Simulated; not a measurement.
# Anharmonic phonons and stability of InAs (F-43m)

How do the phonons of InAs change with temperature at fixed cell?

Calculated with an electronic-structure code; DFT PBEsol, scalar-relativistic, plane waves, PAW; PAW set soft_1.

The database entry behind the starting cell differs from later determinations by our own check (about 0.4 % short), so it need not match the best structure at ambient conditions.

## Step 1: Starting point

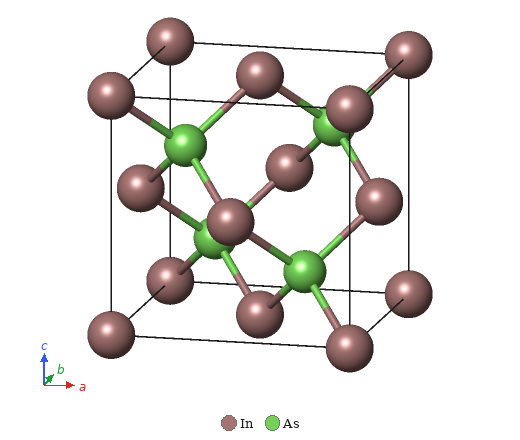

The cell as given, slightly off an axis (indium brown, arsenic green). This picture shows the conventional cell, with its axes. Bonds to atoms that aren't drawn are left out. Some periodic images of atoms are drawn too.

## Step 2: Probe on a coarse mesh

Before spending time, one coarse run tells the gap and the pressure of the starting cell.

input.yaml

```yaml
crystal:
  lattice:
    - [0.0, 3.018, 3.018]
    - [3.018, 0.0, 3.018]
    - [3.018, 3.018, 0.0]
  atoms:
    - { symbol: In, position: [0.0, 0.0, 0.0] }
    - { symbol: As, position: [0.25, 0.25, 0.25] }
kpoints:
  mp_grid: { grid: [6, 6, 6] }
hamiltonian:
  xc: pbesol
  pseudopotentials: { kind: paw, paw: { folder: soft_1 }, xc_functional: pbe }
scf:
  occupations: { method: gaussian, width: 0.1 }
  lower_state_search: "off"
output:
  forces: true
  stress: true
  eigenvalues: true
```

On the command line:

```
$ dft run input.yaml --threads 4 --pin off --max-ram 16384MiB --backend cpu --events-out ev --progress --plain --runs-dir out
```

Numbers of over 12 decimals in the logs are rounded to 6 here.

Log:

```text
Engine: dft, aarch64-unknown-linux-gnu
Pseudopotentials: kind: paw
Pseudopotential: In, paw, valence charge 13, recommended cutoff 420 eV (normal), soft_1/In.paw
Pseudopotential: As, paw, valence charge 15, recommended cutoff 420 eV (normal), soft_1/As.paw
Functional definition: PBEsol
  exchange = pbesol_x
  correlation = pbesol_c
Crystal: 2 atoms, lattice volume = 54.978 Å³
Basis set: ecut = 420 eV, 1067 PW (Γ), exchange–correlation on 60×60×60 points (8 copies of the dense FFT grid, shifted against one another)
Bands: 18, of which v1, the nominal top of the filled ones, is band 14 counted from 1 (13 counted from 0)
Symmetry: 24 space group operations
Space group: F-43m (ITA 216), of the structure as read, at distance tolerance 3.8e-5 Å
k-points: 16 of 216 (time reversal used)
Non-local potential: In, projectors of the file, l = 0: 2, l = 1: 2, l = 2: 2, l = 3: 1
Non-local potential: As, projectors of the file, l = 0: 2, l = 1: 2, l = 2: 3, l = 3: 1
PAW form: soft (Blöchl's): semilocal exchange-correlation on the pseudo side does not see the compensation charge
PAW frozen core: In, regenerated for the run's functional, and the local potential with it (the file was generated under x = pbe(κ = 0.804, μ = 0.219515), c = pbe(β = 0.066725))
PAW frozen core: As, regenerated for the run's functional, and the local potential with it (the file was generated under x = pbe(κ = 0.804, μ = 0.219515), c = pbe(β = 0.066725))
PAW one-centre angular grid: In, 590 points (default); XC on 64 Gauss nodes
PAW one-centre angular grid: As, 590 points (default); XC on 64 Gauss nodes
Initial density: superposition of atomic densities (chi_scale 0.1, normalization cell, long waves kept (reshape's long-wave potential 0.00 eV rms))
Initial wavefunctions: pseudopotential atomic-orbital guess
Functional: x = pbesol(κ = 0.804, μ = 0.123457), c = pbesol(β = 0.046)
SCF iter   1: F=—  HF=-10338.963904 eV  |F-HF|=—  |Δ(HF+E_count)|=         —  Δρ=2.90e-2  dr2=3.75e-1  ethr=3.10e-3  ⟨swp⟩=5.9  Hψ=1394  notcnv=0
preconditioner: auto → none  [insulator: Δε(μ)=1.026 eV  Ē_g=14.705 eV  σ=0.100 eV  W_gap=0.67  n_scr=14 (ndim 8)  ℏωp=21.2 eV  f_vac=0.007  D(μ)=0.14/eV (n_scr^D=0)  ε∞_Penn≈3.1]
SCF iter   2: F=—  HF=-10338.883666 eV  |F-HF|=—  |Δ(HF+E_count)|=   8.02e-2  Δρ=1.33e-2  dr2=6.85e-2  ethr=1.34e-3  ⟨swp⟩=2.0  Hψ=478  notcnv=0
SCF iter   3: F=—  HF=-10338.872443 eV  |F-HF|=—  |Δ(HF+E_count)|=   1.12e-2  Δρ=2.06e-3  dr2=5.35e-3  ethr=2.45e-4  ⟨swp⟩=3.0  Hψ=498  notcnv=0
SCF iter   4: F=—  HF=-10338.870434 eV  |F-HF|=—  |Δ(HF+E_count)|=   2.01e-3  Δρ=6.38e-4  dr2=1.08e-4  ethr=1.91e-5  ⟨swp⟩=2.0  Hψ=513  notcnv=0
SCF iter   5: F=—  HF=-10338.870463 eV  |F-HF|=—  |Δ(HF+E_count)|=   2.84e-5  Δρ=1.94e-4  dr2=7.37e-6  ethr=3.85e-7  ⟨swp⟩=3.0  Hψ=513  notcnv=0
SCF iter   6: F=—  HF=-10338.870475 eV  |F-HF|=—  |Δ(HF+E_count)|=   1.19e-5  Δρ=1.63e-5  dr2=1.15e-7  ethr=2.63e-8  ⟨swp⟩=2.1  Hψ=339  notcnv=0
SCF iter   7: F=-10338.870475 eV  HF=-10338.870475 eV  |F-HF|=1.80e-8  |Δ(HF+E_count)|=   6.47e-9  Δρ=5.18e-6  dr2=1.25e-8  ethr=3.57e-10  ⟨swp⟩=5.5  Hψ=1275  notcnv=0
SCF 1 converged in 7 iterations: F = -10338.870475 eV  dr2 = 1.25e-8
  greatest PAW one-centre occupation: 0.999 electrons in one spin orbital (limit 2), on the As atom at site 1 (counted from 0), in its partial waves of l = 2
SCF converged after 7 iterations
Free energy (F): -10338.870475 eV
Harris-Foulkes:  -10338.870475 eV  (|F-HF|=1.80e-8)
Internal energy: -10338.869760 eV  (E = F + TS)
E sigma→0 (E₀):  -10338.870118 eV
Entropy (-TS):   -0.000714 eV (-0.357 meV/atom)
Fermi energy:    7.647110 eV
--- Per-component energies (eV) ---
  E_band       = -318.642748
  E_kinetic    = 317.493680
  E_local      = -3472.022193  (includes V_loc(G=0)·N_el)
  E_nonlocal   = -63.424247
  E_hartree    = 1727.059548
  E_xc         = -211.747862
  E_vxc        = -163.498268  (∫ρ·V_xc dr)
  E_paw        = -6109.631747  (= ΣΔE_a)
  E_vpaw       = -391.316786  (= ΣTr[D̂ρ^β])
  E_aug_tail   = 0.000144  (compensation charges beyond the density's cutoff)
  E_ewald      = -2527.799418
  E_core_change = 1.202334  (= ΣΔE_core)
  E_smearing   = -0.000714  (= −TS)
  E_closure    = 0.000000  (closes the sum)
  Σ components = -10338.870475   (vs F -10338.870475, Δ=0.00e0)
--- Forces (eV/Å), atoms counted from 1 ---
  atom   1  In     0.00000000    -0.00000000    -0.00000000
  atom   2  As    -0.00000000    -0.00000000     0.00000000
  max |Σ_I F_I| component: 2.66e-16 eV/Å
--- Stress (GPa, compression-positive) ---
        1.589160       0.000000      -0.000000
       -0.000000       1.589160       0.000000
        0.000000       0.000000       1.589160
  P = ⅓ Tr σ = 1.5892 GPa (15.892 kbar)
--- Band table (eV; the first three rows and the last of 16) ---
  k-point 0: bands = [... 10 lower, -4.3114, 7.3525, 7.6167, 7.6167, 7.6167, 11.4810, 11.4810, 11.4810]
  k-point 1: bands = [... 10 lower, -4.0238, 5.0714, 7.2969, 7.2969, 8.8132, 11.8731, 11.9308, 11.9308]
  k-point 2: bands = [... 10 lower, -3.3081, 2.8229, 6.8111, 6.8111, 8.6586, 12.2920, 12.2920, 13.6867]
  k-point 15: bands = [... 10 lower, -2.2210, 1.8223, 4.7570, 4.8095, 10.6158, 11.0130, 14.0028, 14.5378]
```

It took 1.2 s on 4 threads of Arm Neoverse V1, shared host; peak memory 0.32 GiB.

In the SCF lines HF is the Harris–Foulkes energy and dr2 the Hartree energy of the density residual, in eV; the loop may stop once dr2 is under the threshold and the program's other checks hold. Hψ counts applications of the Hamiltonian.

Numbers from this step:

* pressure: 1.589 GPa
* volume per atom: 27.49 Å³/atom
* gap on the k-mesh: 0 eV

The start is under 1.6 GPa at this level and looks like a metal on this mesh.

## Step 3: Relaxation

The vibrations must be taken about the equilibrium of this functional, not about the starting cell, so the structure is relaxed.

Edit input.yaml of step 2 so:

```diff
@@ -9,3 +9,3 @@
 kpoints:
-  mp_grid: { grid: [6, 6, 6] }
+  mp_grid: { grid: [12, 12, 12] }
 hamiltonian:
@@ -20 +20,10 @@
   eigenvalues: true
+  write_density: true
+  write_potential: true
+  elf: true
+  volumetric_format: npy
+relax:
+  adjacent_minimum: "off"
+  f_tol: 0.005
+  max_steps: 80
+  cell: { stress_tol: 0.05 }
```

Log:

```text
[...]
Crystal: 2 atoms, lattice volume = 54.978 Å³
Basis set: ecut = 420 eV, 1067 PW (Γ), exchange–correlation on 60×60×60 points (8 copies of the dense FFT grid, shifted against one another)
Bands: 18, of which v1, the nominal top of the filled ones, is band 14 counted from 1 (13 counted from 0)
Symmetry: 24 space group operations
[...]
k-points: 72 of 1728 (time reversal used)
[...]
SCF iter   1: F=—  HF=-10338.982144 eV  |F-HF|=—  |Δ(HF+E_count)|=         —  Δρ=2.89e-2  dr2=3.69e-1  ethr=3.10e-3  ⟨swp⟩=6.0  Hψ=6477  notcnv=0
[...]
SCF iter   7: F=-10338.890178 eV  HF=-10338.890178 eV  |F-HF|=1.64e-8  |Δ(HF+E_count)|=   6.81e-9  Δρ=4.96e-6  dr2=1.14e-8  ethr=3.57e-10  ⟨swp⟩=9.4  Hψ=9141  notcnv=0
SCF 1 converged in 7 iterations: F = -10338.890178 eV  dr2 = 1.14e-8
[...]
relax step   1: F+E_penalty+E_count = -10338.89017784 eV  Δ(F+E_penalty+E_count) = +0.000e0 eV  max|allowed force component| = 1.081e-16 eV/Å  Δτ_max = 0.0000 Å  P = +1.506 GPa  Ω = 54.978 Å³  (7 SCF iters, dr2 threshold 1.00e-7 eV, accepted)
Crystal: 2 atoms, lattice volume = 56.868 Å³
Basis set: ecut = 420 eV, 1139 PW (Γ), exchange–correlation on 60×60×60 points (8 copies of the dense FFT grid, shifted against one another)
[...]
iter 1 solved again at ethr=3.62e-6 eV; its pass at ethr=3.10e-3 eV (dr2=1.01e-3 eV) is discarded
[...]
SCF iter   5: F=-10338.895735 eV  HF=-10338.895735 eV  |F-HF|=2.72e-8  |Δ(HF+E_count)|=   4.79e-7  Δρ=8.86e-6  dr2=2.53e-8  ethr=7.14e-10  ⟨swp⟩=9.6  Hψ=9373  notcnv=0
SCF 2 converged in 5 iterations: F = -10338.895735 eV  dr2 = 2.53e-8
relax step   2: F+E_penalty+E_count = -10338.89573540 eV  Δ(F+E_penalty+E_count) = -5.558e-3 eV  max|allowed force component| = 4.012e-17 eV/Å  Δτ_max = 0.0000 Å  P = -0.458 GPa  Ω = 56.868 Å³  energy of the carried Pulay correction = -2.512e-4 eV  (5 SCF iters, dr2 threshold 2.00e-7 eV, accepted)
Crystal: 2 atoms, lattice volume = 56.416 Å³
[...]
SCF iter   4: F=-10338.896477 eV  HF=-10338.896477 eV  |F-HF|=2.09e-8  |Δ(HF+E_count)|=   1.06e-7  Δρ=8.29e-6  dr2=2.28e-8  ethr=7.14e-10  ⟨swp⟩=10.1  Hψ=10190  notcnv=0
SCF 3 converged in 4 iterations: F = -10338.896477 eV  dr2 = 2.28e-8
  Residual-converged pass: ⟨swp⟩=1.0  Hψ=1594  notcnv=0  max |occ|·‖R‖ = 7.0e-9 eV (tolerance 1.0e-8 eV)  dr2=2.28e-8  dr2_onsite=3.77e-9  max |Δocc| = 1.3e-11
relax step   3: F+E_penalty+E_count = -10338.89647665 eV  Δ(F+E_penalty+E_count) = -7.413e-4 eV  max|allowed force component| = 2.067e-17 eV/Å  Δτ_max = 0.0000 Å  P = -0.022 GPa  Ω = 56.416 Å³  energy of the carried Pulay correction = -1.919e-4 eV  (4 SCF iters, dr2 threshold 2.00e-7 eV, accepted)
[...]
SCF iter   5: F=-10338.896678 eV  HF=-10338.896678 eV  |F-HF|=0.00e0  |Δ(HF+E_count)|=  1.76e-10  Δρ=1.58e-7  dr2=1.11e-11  ethr=1.00e-12  ⟨swp⟩=6.0  Hψ=5590  notcnv=0
SCF 4 converged in 5 iterations: F = -10338.896678 eV  dr2 = 1.11e-11
relax step   4: F+E_penalty+E_count = -10338.89667806 eV  Δ(F+E_penalty+E_count) = -2.014e-4 eV  max|allowed force component| = 3.119e-17 eV/Å  Δτ_max = 0.0000 Å  P = -0.021 GPa  Ω = 56.416 Å³  stress off target by 2.06e-2 GPa  SCF on the basis re-selected at this cell (its energy is not comparable with the rows above)  (5 SCF iters)
basis re-selected at this cell: Δ(F+E_penalty+E_count) = -2.014e-4 eV, ΔP = +0.001 GPa vs the last step (what re-selecting the basis moved, of the pressure what is left beyond the Pulay correction that the steps carried, after the strain that the cell walked since its last selection, with what the two solves' SCF thresholds leave and, on support functions, any second-order correction that the steps lacked; it is no m [...]
SCF converged after 5 iterations
Free energy (F): -10338.896678 eV
[...]
Internal energy: -10338.896525 eV  (E = F + TS)
E sigma→0 (E₀):  -10338.896601 eV
Entropy (-TS):   -0.000153 eV (-0.077 meV/atom)
Fermi energy:    7.330911 eV
[...]
--- Stress (GPa, compression-positive) ---
       -0.020587       0.000000       0.000000
        0.000000      -0.020587       0.000000
        0.000000       0.000000      -0.020587
  P = ⅓ Tr σ = -0.0206 GPa (-0.206 kbar)
--- Band table (eV; the first three rows and the last of 72) ---
  k-point 0: bands = [... 10 lower, -4.4917, 6.8797, 7.2703, 7.2703, 7.2703, 11.1291, 11.1291, 11.1291]
  k-point 1: bands = [... 10 lower, -4.4212, 5.9264, 7.1811, 7.1811, 7.9810, 11.1431, 11.2616, 11.2616]
  k-point 2: bands = [... 10 lower, -4.2177, 4.7308, 6.9644, 6.9644, 8.3953, 11.4818, 11.5647, 11.5647]
  k-point 71: bands = [... 10 lower, -2.5038, 1.6237, 4.3733, 4.4569, 11.3649, 11.4769, 12.1443, 13.2472]
--- Relaxed structure (3 steps of the walk, 3 accepted, 1 SCFs on fresh bases) ---
  F+E_penalty+E_count = -10338.89667806 eV   max|allowed force component| = 3.119e-17 eV/Å   (the final SCF, on the basis selected at the relaxed cell)
  cell:  # Å, volume = 56.4158 Å³
    - [0, 3.044086, 3.044086]
    - [3.044086, 0, 3.044086]
    - [3.044086, 3.044086, 0]
  atoms:
    - { symbol: In, position: [0, 0, 0] }
    - { symbol: As, position: [0.250000, 0.250000, 0.250000] }
```

Run time: 8 s. Hardware: 4 threads; peak memory 0.44 GiB; 30 s of CPU time.

The steps of the relaxation:

| step | energy less that of the first step (eV) | largest force component (eV/Å) | pressure (GPa) | volume (Å³) |
| --- | --- | --- | --- | --- |
| 1 | 0.0000 | 0.0000 | 1.51 | 54.98 |
| 2 | -0.0056 | 0.0000 | -0.46 | 56.87 |
| 3 | -0.0063 | 0.0000 | -0.02 | 56.42 |
| 4* | -0.0065 | 0.0000 | -0.02 | 56.42 |

Relaxation steps marked * repeat the geometry before them on a plane-wave basis chosen anew for their cell, so energy and pressure can jump there.

Forces are held to the 24 operations that the run works with; a distortion that breaks them can't arise in this run.

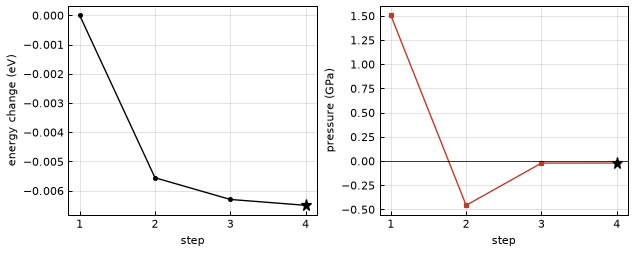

Energy and pressure along the relaxation. Stars mark steps on a basis chosen anew.

```csv
"conventional cell, symmetrised",before,after,change
a (Å),6.036,6.088,+0.9 %
b (Å),6.036,6.088,+0.9 %
c (Å),6.036,6.088,+0.9 %
volume (Å³/atom),27.49,28.21,+2.6 %
```

The relaxed structure:

```cif
data_structure
_symmetry_space_group_name_H-M 'P 1'
_symmetry_Int_Tables_number 1
_cell_length_a 4.3050
_cell_length_b 4.3050
_cell_length_c 4.3050
_cell_angle_alpha 60.000
_cell_angle_beta 60.000
_cell_angle_gamma 60.000
_cell_volume 56.42
loop_
_atom_site_label
_atom_site_type_symbol
_atom_site_fract_x
_atom_site_fract_y
_atom_site_fract_z
_atom_site_occupancy
In1 In 0.00000 0.00000 0.00000 1
As2 As 0.25000 0.25000 0.25000 1
```

Numbers from this step:

```yaml
pressure: -0.02059 GPa
volume_per_atom: 28.21 Å³/atom
```

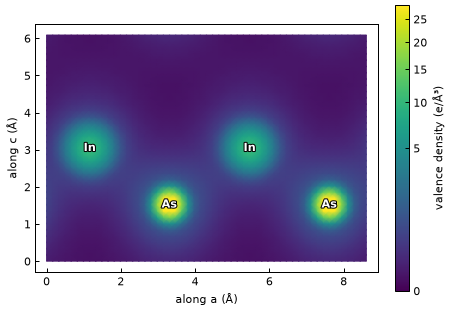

Valence density in the ac plane of a cell with a along [110], b along [-110] and c along [001] of the cube at fractional y = 0.500, with atoms of In and As within 0.2 Å of it. It is the smooth field of the valence electrons, not physical close to the nuclei. The map starts off the cell's origin, so that atoms lie inside it. The colour scale is stretched toward low values.

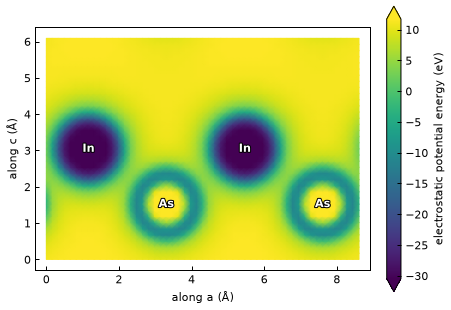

Electrostatic potential energy in the ac plane of a cell with a along [110], b along [-110] and c along [001] of the cube at fractional y = 0.500, with atoms of In and As within 0.2 Å of it. With pseudopotentials it is smooth inside the atoms' cores, unlike the true potential. The map starts off the cell's origin, so that atoms lie inside it.

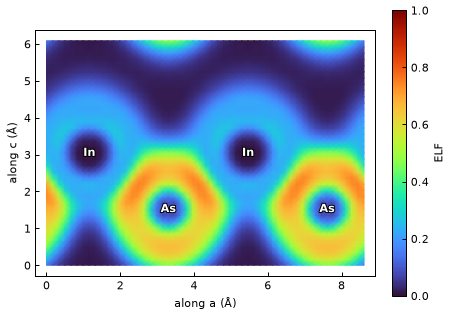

ELF in the ac plane of a cell with a along [110], b along [-110] and c along [001] of the cube at fractional y = 0.500, with atoms of In and As within 0.2 Å of it. It is the smooth field of the valence electrons, not physical close to the nuclei. The map starts off the cell's origin, so that atoms lie inside it.

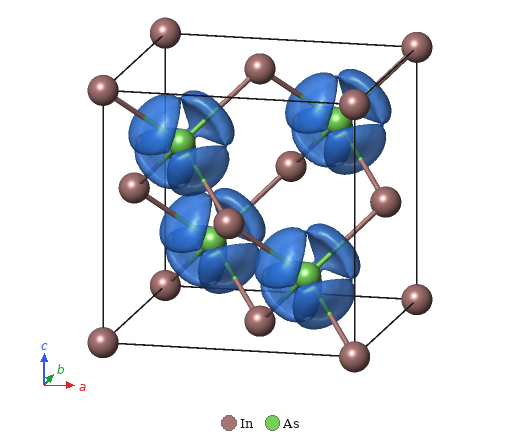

Surface of ELF = 0.66. Bonds to atoms that aren't drawn are left out.

The relaxation ends with a pressure of -0.02 GPa.

## Step 4: Tight relaxation

The relaxation is repeated with tighter thresholds on force and stress, since phonons are sensitive to what is left; a change of mesh or smearing in the input moves the cell too.

input.yaml, the sections that differ from step 3:

```yaml
crystal:
  lattice:
    - [0.0, 3.0440858019, 3.0440858019]
    - [3.0440858019, 0.0, 3.0440858019]
    - [3.0440858019, 3.0440858019, 0.0]
  atoms:
    - { symbol: In, position: [0.0, 0.0, 0.0] }
    - { symbol: As, position: [0.25, 0.25, 0.25] }
scf:
  occupations: { method: methfessel_paxton, width: 0.2 }
  lower_state_search: "off"
output:
  forces: true
  stress: true
  eigenvalues: true
relax:
  adjacent_minimum: "off"
  f_tol: 0.001
  max_steps: 60
  cell: { stress_tol: 0.01 }
# kpoints, hamiltonian: as in step 3
```

Log:

```text
[...]
Crystal: 2 atoms, lattice volume = 56.416 Å³
Basis set: ecut = 420 eV, 1067 PW (Γ), exchange–correlation on 60×60×60 points (8 copies of the dense FFT grid, shifted against one another)
Bands: 18, of which v1, the nominal top of the filled ones, is band 14 counted from 1 (13 counted from 0)
Symmetry: 24 space group operations
[...]
k-points: 72 of 1728 (time reversal used)
[...]
k-point 71: bands = [... 10 lower, -2.4979, 1.6285, 4.3780, 4.4615, 11.3742, 11.4840, 12.1527, 13.2544]
--- Relaxed structure (2 steps of the walk, 2 accepted, 1 SCFs on fresh bases) ---
[...]
cell:  # Å, volume = 56.3854 Å³
    - [0, 3.043540, 3.043540]
    - [3.043540, 0, 3.043540]
    - [3.043540, 3.043540, 0]
  atoms:
    - { symbol: In, position: [0, 0, 0] }
    - { symbol: As, position: [0.25, 0.25, 0.25] }
[key lines of the parts left out:]
SCF converged after 4 iterations
Free energy (F): -10338.896389 eV
Fermi energy:    7.321092 eV
P = ⅓ Tr σ = 0.0080 GPa (0.080 kbar)
```

It took 5.7 s on 4 threads; peak memory 0.43 GiB.

Little changed from the start: no atom moved by 0.005 Å and no cell edge by 0.1 %.

This step gave:

```yaml
pressure: 0.008048 GPa
volume_per_atom: 28.19 Å³/atom
```

The residual pressure is 0.0080 GPa, small enough for phonons.

[end of part 1 of 3]

[Logs are printed without paths, hosts, clocks, repeated set-up lines and the standing remarks that a program may print on its own settings, such as how far it seeks lower states.]

[Hosts, paths, dates, database ids (printed as entryN), source tags and the programs' standing remarks are cut or masked in the printed files.]

[A step with changed settings may run another functional than the one named; its input shows which.]

[Pressures of single members of a volume series are the stress at the run's cutoff; with an incomplete basis they can lie off −dE/dV of the same runs, and they are not shown converged.]
